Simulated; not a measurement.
# How VO2 absorbs and reflects light

Aim: the dielectric function of VO2, and the optical constants that follow from it. The cell comes from an older database entry, whose edges can differ from later determinations, mostly by under a per cent.

Method: DFT, PBE, plane-wave PAW, default files, scalar-relativistic, independent-particle optical response without local fields.

The database entry behind the starting cell differs from later determinations by our own check (a about 0.6 % short), so it need not match the best structure at ambient conditions.

## (1) The starting structure

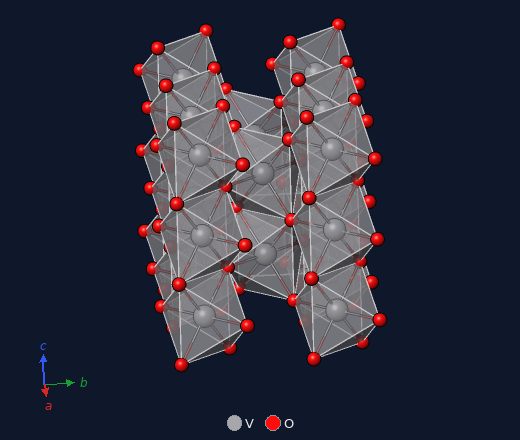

The cell as given, slightly off an axis (vanadium grey, oxygen red). 2×1×2 cells are drawn. Some periodic images of atoms are drawn too.

## (2) Spectrum

The spectrum is a sum over vertical transitions between filled and empty bands at the fixed density, so many empty bands are needed.

Contents of input.yaml:

```yaml
crystal:
  lattice:
    - [4.53, 0.0, 0.0]
    - [0.0, 4.53, 0.0]
    - [0.0, 0.0, 2.869]
  atoms:
    - { symbol: V, position: [0.5, 0.5, 0.5], spin: 2.0 }
    - { symbol: V, position: [0.0, 0.0, 0.0], spin: 2.0 }
    - { symbol: O, position: [0.805, 0.195, 0.5] }
    - { symbol: O, position: [0.695, 0.695, 0.0] }
    - { symbol: O, position: [0.195, 0.805, 0.5] }
    - { symbol: O, position: [0.305, 0.305, 0.0] }
magnetization:
  spin_polarized: true
kpoints:
  mp_grid: { grid: [5, 5, 8] }
scf:
  occupations: { method: fermi_dirac, width: 0.05 }
hamiltonian:
  xc: pbe
  pseudopotentials: { kind: paw }
output:
  optics:
    e_range: [0, 20]
    de: 0.05
    sigma: 0.15
    nscf_kmesh: { grid: [6, 6, 8] }
    bands: { spectra_wanted_up_to: 20 }
```

Run with:

```sh
$ dft run input.yaml --threads 4 --pin off --max-ram 8192MiB --backend cpu --events-out ev --progress --plain --runs-dir out
```

Numbers of over 12 decimals in the logs are rounded to 6 here.

The log of the run:

```text
Engine: dft, x86_64-unknown-linux-gnu
Pseudopotentials: kind: paw
Pseudopotential: V, paw, valence charge 13, recommended cutoff 420 eV (normal), V.paw
Pseudopotential: O, paw, valence charge 6, recommended cutoff 420 eV (normal), O.paw
Functional definition: PBE
  parameter kappa = 0.804
  parameter beta = 0.066725
  exchange = pbe_x(kappa = kappa, mu = beta*pi^2/3)
  correlation = pbe_c(beta = beta)
Crystal: 6 atoms, lattice volume = 58.874 Å³
Basis set: ecut = 420 eV, 1153 PW (Γ)
Bands: 33, of which v1, the nominal top of the filled ones, is band 25 counted from 1 (24 counted from 0)
Symmetry: 16 space group operations
Space group: P42/mnm (ITA 136), of the structure as read, at distance tolerance 3.9e-5 Å
Magnetic group: BNS 136.495 (UNI 1155), of the structure as read, at distance tolerance 3.9e-5 Å
k-points: 30 of 200
Non-local potential: V, projectors of the file, l = 0: 3, l = 1: 2, l = 2: 3, l = 3: 1
Non-local potential: O, projectors of the file, l = 0: 2, l = 1: 2, l = 2: 1
PAW form: soft (Blöchl's): semilocal exchange-correlation on the pseudo side does not see the compensation charge
PAW one-centre angular grid: V, 590 points (default); XC on 64 Gauss nodes
PAW one-centre angular grid: O, 110 points (default); XC on 64 Gauss nodes
Initial density: superposition of atomic densities (chi_scale 0.1, normalization cell, long waves kept (reshape's long-wave potential 0.00 eV rms))
Starting moments: Σ|m| = 4 μB on 2 of 6 sites
Initial wavefunctions: pseudopotential atomic-orbital guess
Functional: x = pbe(κ = 0.804, μ = 0.219515), c = pbe(β = 0.066725)
SCF iter   1: F=—  HF=-8099.678945 eV  |F-HF|=—  |Δ(HF+E_count)|=         —  Δρ=5.24e-2 (↑4.65e-2 ↓5.24e-2)  dr2=1.77e0  dr2_m=8.87e-1  M=2.000 μB ∫|m|=2.421 μB  β_m=0.30  ethr=3.10e-3  ⟨swp⟩=5.9  Hψ=6887  notcnv=0
Mixer restart at iter 1: flushing history
preconditioner: auto → Kerker (q_TF=auto, 2.655 Å⁻¹)  [metal: Δε(μ)=0.015 eV  Ē_g=10.148 eV  σ=0.050 eV  W_gap=0.08  n_scr=18 (ndim 8)  ℏωp=28.2 eV  f_vac=0.000  D(μ)=3.94/eV (n_scr^D=38)]
spin=Collinear: Kerker preconditioning applied to the charge; magnetization (m = ρ↑ − ρ↓) channel mixes plain (no charge-response kernel on spin).
SCF iter   2: F=—  HF=-8098.794110 eV  |F-HF|=—  |Δ(HF+E_count)|=   8.85e-1  Δρ=3.94e-2 (↑2.81e-2 ↓3.94e-2)  dr2=8.52e-1  dr2_m=4.22e-1  M=2.000 μB ∫|m|=2.449 μB  β_m=0.56  ethr=3.10e-3  ⟨swp⟩=2.0  Hψ=2825  notcnv=0  defer=43
SCF iter   3: F=—  HF=-8098.727719 eV  |F-HF|=—  |Δ(HF+E_count)|=   6.64e-2  Δρ=1.20e-2 (↑8.79e-3 ↓1.20e-2)  dr2=2.37e-1  dr2_m=2.23e-2  M=2.000 μB ∫|m|=2.450 μB  β_m=0.69  ethr=1.70e-3  ⟨swp⟩=2.5  Hψ=3481  notcnv=0  defer=43
SCF iter   4: F=—  HF=-8098.693062 eV  |F-HF|=—  |Δ(HF+E_count)|=   3.47e-2  Δρ=3.84e-3 (↑3.84e-3 ↓3.27e-3)  dr2=4.19e-2  dr2_m=6.09e-4  M=1.999 μB ∫|m|=2.436 μB  β_m=0.84  ethr=4.74e-4  ⟨swp⟩=2.4  Hψ=3421  notcnv=0  defer=43
SCF iter   5: F=—  HF=-8098.702686 eV  |F-HF|=—  |Δ(HF+E_count)|=   9.62e-3  Δρ=2.11e-3 (↑2.11e-3 ↓1.72e-3)  dr2=7.89e-3  dr2_m=5.90e-5  M=1.999 μB ∫|m|=2.415 μB  β_m=0.92  ethr=8.37e-5  ⟨swp⟩=2.0  Hψ=3339  notcnv=0  defer=44
SCF iter   6: F=—  HF=-8098.705226 eV  |F-HF|=—  |Δ(HF+E_count)|=   2.54e-3  Δρ=5.71e-4 (↑5.71e-4 ↓4.26e-4)  dr2=5.18e-4  dr2_m=9.04e-6  M=1.999 μB ∫|m|=2.417 μB  β_m=0.94  ethr=1.58e-5  ⟨swp⟩=2.1  Hψ=3810  notcnv=0  defer=42
SCF iter   7: F=—  HF=-8098.705652 eV  |F-HF|=—  |Δ(HF+E_count)|=   4.27e-4  Δρ=3.99e-4 (↑3.99e-4 ↓3.33e-4)  dr2=3.24e-4  dr2_m=1.30e-6  M=1.999 μB ∫|m|=2.416 μB  β_m=0.97  ethr=1.04e-6  ⟨swp⟩=2.0  Hψ=2810  notcnv=0  defer=42
SCF iter   8: F=—  HF=-8098.705703 eV  |F-HF|=—  |Δ(HF+E_count)|=   5.03e-5  Δρ=9.69e-5 (↑9.69e-5 ↓7.49e-5)  dr2=1.54e-5  dr2_m=2.20e-7  M=1.999 μB ∫|m|=2.414 μB  β_m=0.99  ethr=6.48e-7  ⟨swp⟩=2.3  Hψ=3086  notcnv=0  defer=42
SCF iter   9: F=—  HF=-8098.705710 eV  |F-HF|=—  |Δ(HF+E_count)|=   6.95e-6  Δρ=1.92e-5 (↑1.92e-5 ↓1.28e-5)  dr2=4.86e-7  dr2_m=1.14e-8  M=1.999 μB ∫|m|=2.415 μB  β_m=0.99  ethr=3.07e-8  ⟨swp⟩=2.1  Hψ=2833  notcnv=0  defer=42
SCF iter  10: F=—  HF=-8098.705710 eV  |F-HF|=—  |Δ(HF+E_count)|=   2.67e-7  Δρ=5.11e-6 (↑5.11e-6 ↓3.88e-6)  dr2=4.31e-8  dr2_m=5.68e-10  M=1.999 μB ∫|m|=2.415 μB  β_m=1.00  ethr=9.72e-10  ⟨swp⟩=2.2  Hψ=3445  notcnv=0  defer=42
SCF iter  11: F=—  HF=-8098.705710 eV  |F-HF|=—  |Δ(HF+E_count)|=   5.95e-9  Δρ=9.21e-7 (↑9.21e-7 ↓6.74e-7)  dr2=9.55e-10  dr2_m=6.19e-11  M=1.999 μB ∫|m|=2.415 μB  β_m=1.00  ethr=8.63e-11  ⟨swp⟩=2.4  Hψ=3158  notcnv=0  defer=42
SCF iter  12: F=—  HF=-8098.705710 eV  |F-HF|=—  |Δ(HF+E_count)|=  5.44e-10  Δρ=1.94e-7 (↑1.94e-7 ↓1.13e-7)  dr2=3.34e-11  dr2_m=2.94e-12  M=1.999 μB ∫|m|=2.415 μB  β_m=1.00  ethr=1.91e-12  ⟨swp⟩=2.2  Hψ=3061  notcnv=0  defer=42
SCF iter  13: F=-8098.705710 eV  HF=-8098.705710 eV  |F-HF|=9.09e-13  |Δ(HF+E_count)|=  2.27e-11  Δρ=2.77e-8 (↑2.77e-8 ↓2.00e-8)  dr2=9.55e-13  dr2_m=4.62e-14  M=1.999 μB ∫|m|=2.415 μB  ethr=1.00e-12  ⟨swp⟩=3.9  Hψ=4976  notcnv=0
SCF 1 converged in 13 iterations: F = -8098.705710 eV  dr2 = 9.55e-13
  greatest PAW one-centre occupation: 1.000 electrons in one spin orbital (limit 2), on the V atom at site 0 (counted from 0), in its partial waves of l = 0
NSCF: frozen V_eff on 50 k-points
output.optics: what the bands over the 65 summed would add to eps1, eps2 and the energy-loss function is held between a lower and an upper bound (7 Lanczos steps). eps1, eps2 and their loss function (loss_summed_bands) are given on every row as the summed bands alone make them. Along an axis, on a row where the two bounds hold the loss function to about 1 % of the greater of itself and 0.5 % of |1/eps|, its cell (loss_completed) is given, with the completed eps1 and eps2 that it is formed of (a cell that is left empty reads nan in the table and null in the record). The two bounds hold it so along every axis on all 400 rows up to 20.000 eV. [rest of the remark cut]
SCF converged after 13 iterations
Magnetization: 1.9994 μB (25.9997 up, 24.0003 down)
Absolute magnetization: 2.4146 μB (∫|ρ↑−ρ↓|, with the PAW one-centre terms)
Spin contamination: 0.0387 ħ² per cell (⟨S²⟩ above its minimum at these occupations)
Per-site moments (μB) at R_I (Å): [(0.825471, 0.784662), (0.825471, 0.784662), (-0.046058, 0.784662), (-0.046058, 0.784662), (-0.046058, 0.784662), (-0.046058, 0.784662)]
Free energy (F): -8098.705710 eV
Harris-Foulkes:  -8098.705710 eV  (|F-HF|=9.09e-13)
Internal energy: -8098.676190 eV  (E = F + TS)
E sigma→0 (E₀):  -8098.690950 eV
Entropy (-TS):   -0.029519 eV (-4.920 meV/atom)
Fermi energy:    11.128768 eV
--- Per-component energies (eV) ---
  E_band       = -441.324523
  E_kinetic    = 1371.652243
  E_local      = -3568.256682  (includes V_loc(G=0)·N_el)
  E_nonlocal   = 92.240735
  E_hartree    = 1449.034373
  E_xc         = -555.753345
  E_vxc        = -707.034551  (∫ρ·V_xc dr)
  E_paw        = -2851.844973  (= ΣΔE_a)
  E_vpaw       = -528.005333  (= ΣTr[D̂ρ^β])
  E_aug_tail   = 0.010333  (compensation charges beyond the density's cutoff)
  E_ewald      = -4035.758874
  E_smearing   = -0.029519  (= −TS)
  E_closure    = 0.000000  (closes the sum)
  Σ components = -8098.705710   (vs F -8098.705710, Δ=0.00e0)
--- Band table (eV; the first three rows and the last of 60) ---
  k-point 0 ↑: bands = [... 21 lower, 9.1742, 9.1742, 9.4695, 10.2131, 10.5831, 10.7221, 10.7221, 10.9166, ... 4 higher]
  k-point 1 ↑: bands = [... 21 lower, 8.7026, 8.7026, 9.4815, 10.6880, 10.7284, 10.7474, 11.0943, 11.0943, ... 4 higher]
  k-point 2 ↑: bands = [... 21 lower, 7.8175, 7.8175, 9.1853, 10.5526, 10.9723, 11.2595, 11.6803, 11.6803, ... 4 higher]
  k-point 29 ↓: bands = [... 21 lower, 8.1708, 8.6003, 8.7423, 11.8125, 12.1577, 12.6494, 12.6511, 12.7236, ... 4 higher]
```

Elapsed: 3.5 min, on 4 threads of Intel Xeon at 2.50GHz (Skylake/Cascade Lake), shared host; peak memory 1.8 GiB.

The column dr2 measures how far the density is from self-consistency, as an energy; F and HF (Harris–Foulkes) agree once it is small.

This step gave:

- magnetization: 1.999 μB
- absolute magnetization: 2.415 μB
- site moments: 0.8255, 0.8255, -0.04606, -0.04606, -0.04606, -0.04606 μB
- main peak of the optical conductivity above 1 eV, first axis: 7.509 eV
- Drude plasma energy, first axis: 3.150 eV
- bands summed: 65
- spectra valid up to: 34.06 eV
- program's estimate of the k-sum error in Im epsilon: 0.24 %
- electrons in the f-sum: 29.62

Table of Im ε by photon energy; read off at these points:

| photon energy (eV) | E ∥ x or y | E ∥ z |
| --- | --- | --- |
| 1.0 | 9.29 | 17.4 |
| 2.0 | 0.706 | 0.694 |
| 3.0 | 8.59 | 9.47 |
| 3.5 | 9.47 | 9.59 |
| 3.8 | 8.13 | 9.91 |
| 4.0 | 7.92 | 8.81 |
| 5.0 | 4.43 | 5.71 |
| 6.0 | 4.57 | 6.51 |
| 6.8 | 7.16 | 10.2 |
| 7.0 | 6.92 | 10.0 |
| 7.4 | 6.81 | 11.0 |
| 8.0 | 4.33 | 8.08 |
| 9.0 | 1.44 | 3.50 |
| 10.0 | 1.19 | 1.10 |
| 11.0 | 0.923 | 0.807 |
| 12.0 | 0.897 | 0.402 |
| 13.0 | 1.20 | 0.585 |
| 13.8 | 2.19 | 0.972 |
| 14.0 | 1.91 | 1.12 |
| 15.0 | 1.29 | 1.20 |
| 16.0 | 1.48 | 1.67 |
| 17.0 | 1.49 | 1.64 |
| 18.0 | 1.34 | 2.09 |
| 19.0 | 1.95 | 1.8 |
| 19.4 | 2.61 | 1.82 |
| 20.0 | 1.68 | 1.71 |

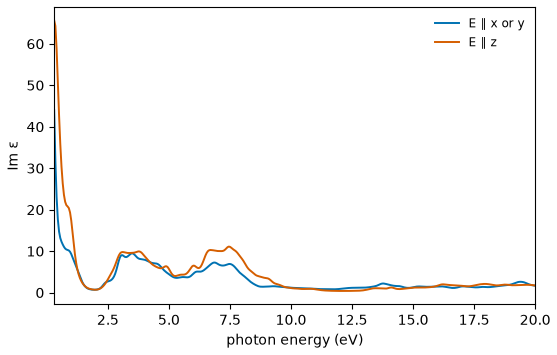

Im ε against photon energy.

Table of Re ε by photon energy:

| photon energy (eV) | E ∥ x or y | E ∥ z |
| --- | --- | --- |
| 1 | -7.56 | -13.9 |
| 2 | 4.41 | 4.63 |
| 3 | 9.34 | 9.35 |
| 4 | 2.68 | 2.31 |
| 5 | 0.697 | 1.66 |
| 6 | 3.57 | 5.02 |
| 7 | 0.861 | 2.08 |
| 8 | -2.57 | -4.40 |
| 9 | -0.585 | -3.32 |
| 10 | 0.0535 | -1.91 |
| 11 | 0.624 | -0.824 |
| 12 | 1.38 | 0.182 |
| 13 | 1.61 | 1.13 |
| 14 | 0.988 | 1.23 |
| 15 | 1.39 | 1.41 |
| 16 | 1.25 | 1.74 |
| 17 | 1.42 | 1.01 |
| 18 | 1.45 | 0.905 |
| 19 | 1.76 | 0.648 |
| 20 | 0.743 | 0.300 |

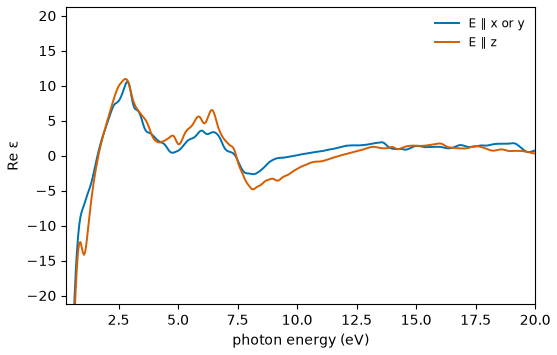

Re ε, plotted against photon energy. Below 1 eV the curve runs off the scale.

Refractive index n and extinction k against photon energy:

| photon energy (eV) | n, E ∥ x or y | k, E ∥ x or y | n, E ∥ z | k, E ∥ z |
| --- | --- | --- | --- | --- |
| 2 | 2.11 | 0.167 | 2.16 | 0.161 |
| 4 | 2.35 | 1.69 | 2.39 | 1.84 |
| 6 | 2.16 | 1.05 | 2.57 | 1.26 |
| 8 | 1.11 | 1.95 | 1.55 | 2.61 |
| 10 | 0.788 | 0.753 | 0.383 | 1.43 |
| 12 | 1.23 | 0.365 | 0.558 | 0.360 |
| 14 | 1.25 | 0.764 | 1.20 | 0.464 |
| 16 | 1.26 | 0.586 | 1.44 | 0.579 |
| 18 | 1.31 | 0.511 | 1.26 | 0.828 |
| 20 | 1.13 | 0.738 | 1.01 | 0.848 |

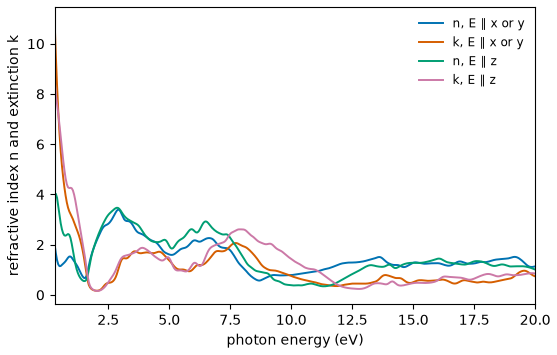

Refractive index n and extinction k against photon energy.

The reflectivity at normal incidence has structure finer than the step of the table below, so its rows give means over 1 eV, whole bins alone (the curve runs from 0.3 to 20 eV). Peaks (eV: height): E ∥ x or y 3.5: 35.3, 8.4: 50.4, 13.8: 12.2, 19.6: 16.4; E ∥ z 3.9: 36.8, 9.7: 64.0.

Reflectivity at normal incidence against photon energy; means over each step:

| photon energy (eV) | E ∥ x or y (%) | E ∥ z (%) |
| --- | --- | --- |
| 1 | 66.4 | 72.0 |
| 2 | 16.9 | 20.3 |
| 3 | 31.7 | 34.0 |
| 4 | 33.2 | 34.2 |
| 5 | 25.8 | 25.0 |
| 6 | 21.8 | 26.7 |
| 7 | 32.5 | 39.1 |
| 8 | 46.2 | 52.6 |
| 9 | 33.0 | 57.0 |
| 10 | 16.2 | 59.8 |
| 11 | 6.32 | 44.6 |
| 12 | 3.92 | 15.7 |
| 13 | 6.01 | 2.67 |
| 14 | 10.4 | 4.74 |
| 15 | 6.81 | 5.07 |
| 16 | 7.29 | 8.45 |
| 17 | 6.39 | 9.21 |
| 18 | 6.58 | 11.7 |
| 19 | 11.1 | 12.3 |

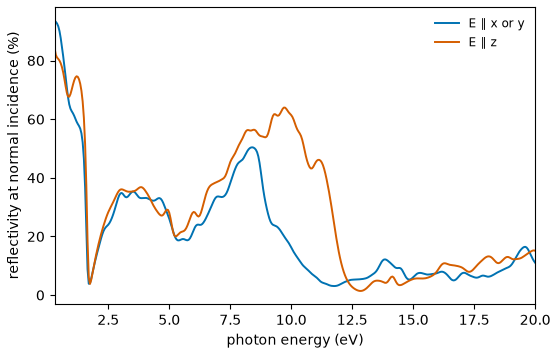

Reflectivity at normal incidence against photon energy.

The loss function −Im 1/ε at q → 0 has structure finer than the step of the table below, so its rows give means over 1 eV, whole bins alone (the curve runs from 0.3 to 20 eV). Peaks (eV: height): E ∥ x or y 1.6: 0.768, 5.2: 0.240, 10.3: 0.872, 14.6: 0.529, 16.4: 0.467; E ∥ z 1.6: 0.858, 11.8: 2.40.

Loss function −Im 1/ε at q → 0 against energy loss; means over each step:

| energy loss (eV) | E ∥ x or y | E ∥ z |
| --- | --- | --- |
| 1 | 0.0764 | 0.0443 |
| 2 | 0.169 | 0.163 |
| 3 | 0.0554 | 0.0537 |
| 4 | 0.114 | 0.108 |
| 5 | 0.199 | 0.150 |
| 6 | 0.153 | 0.0955 |
| 7 | 0.139 | 0.0906 |
| 8 | 0.175 | 0.0993 |
| 9 | 0.522 | 0.142 |
| 10 | 0.810 | 0.249 |
| 11 | 0.716 | 0.727 |
| 12 | 0.371 | 1.70 |
| 13 | 0.298 | 0.451 |
| 14 | 0.387 | 0.462 |
| 15 | 0.421 | 0.349 |
| 16 | 0.416 | 0.324 |
| 17 | 0.378 | 0.414 |
| 18 | 0.330 | 0.412 |
| 19 | 0.296 | 0.472 |

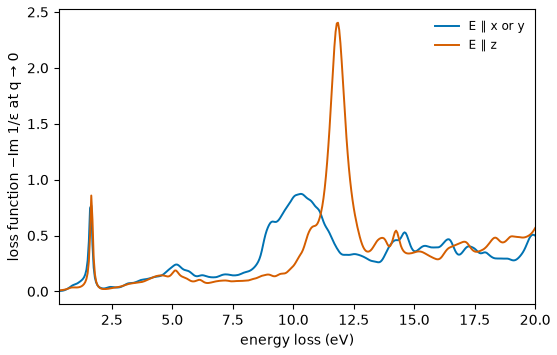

Loss function −Im 1/ε at q → 0 against energy loss.

Optical constants at common wavelengths, from n + ik = √ε:

| wavelength (nm) | n xy | k xy | R (%) xy | 1/α xy | n z | k z | R (%) z | 1/α z |
| --- | --- | --- | --- | --- | --- | --- | --- | --- |
| 1064 | 1.25 | 2.717 | 59.9 | 31 nm | 1.17 | 3.672 | 74.3 | 23 nm |
| 800 | 0.67 | 1.205 | 36.9 | 53 nm | 0.55 | 1.468 | 51.6 | 43 nm |
| 532 | 2.73 | 0.366 | 22.3 | 116 nm | 2.92 | 0.292 | 24.4 | 145 nm |
| 365 | 2.91 | 1.582 | 34.5 | 18 nm | 2.96 | 1.615 | 35.2 | 18 nm |
| 308 | 2.33 | 1.689 | 33.1 | 15 nm | 2.36 | 1.829 | 35.5 | 13 nm |
| 248 | 1.61 | 1.377 | 26.1 | 14 nm | 1.95 | 1.465 | 28.1 | 13 nm |
| 193 | 2.20 | 1.226 | 25.0 | 13 nm | 2.89 | 1.357 | 31.9 | 11 nm |

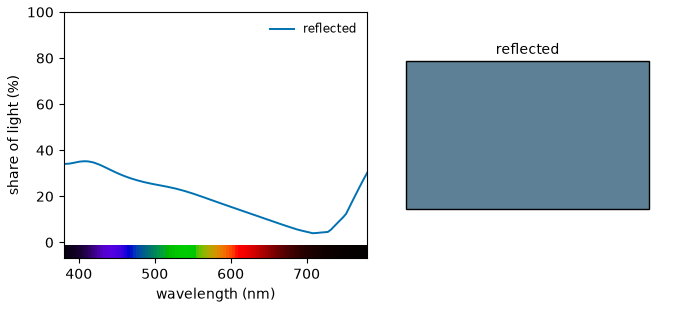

Light reflected across the visible range, with the colour that it makes of daylight (sRGB).

A polished face would reflect 20 % of daylight and look blue (CIE x = 0.254, y = 0.285 under D65).

## (3) What came out

| Item | Value |
| --- | --- |
| main peak of the optical conductivity above 1 eV, first axis | 7.51 eV |
| Drude plasma energy, first axis | 3.15 eV |

At this level (PBE, independent particles) VO2 is a metal with a Drude plasma energy of 3.2 eV along x, 3.2 eV along y and 3.0 eV along z; it reflects 21 % at 550 nm for E ∥ x. Along x the bare Drude plasma energy is 3.2 eV; Re ε first rises through zero at 1.62 eV, far lower, because interband transitions screen the carriers. A polished face would reflect 20 % of daylight and look blue (CIE x = 0.254, y = 0.285 under D65). In the base run ε includes the program's bounded estimate of what the bands above those summed add. The carriers' part of the response depends strongly on the k-mesh. The magnetic state comes from one start and need not be the lowest. The Fermi-Dirac width of 0.05 eV acts as an electron temperature of 580 K in the carriers' term.

[Logs are printed without paths, hosts, clocks, repeated set-up lines and the standing remarks that a program may print on its own settings, such as how far it seeks lower states.]

[Hosts, paths, dates, database ids (printed as entryN), source tags and the programs' standing remarks are cut or masked in the printed files.]
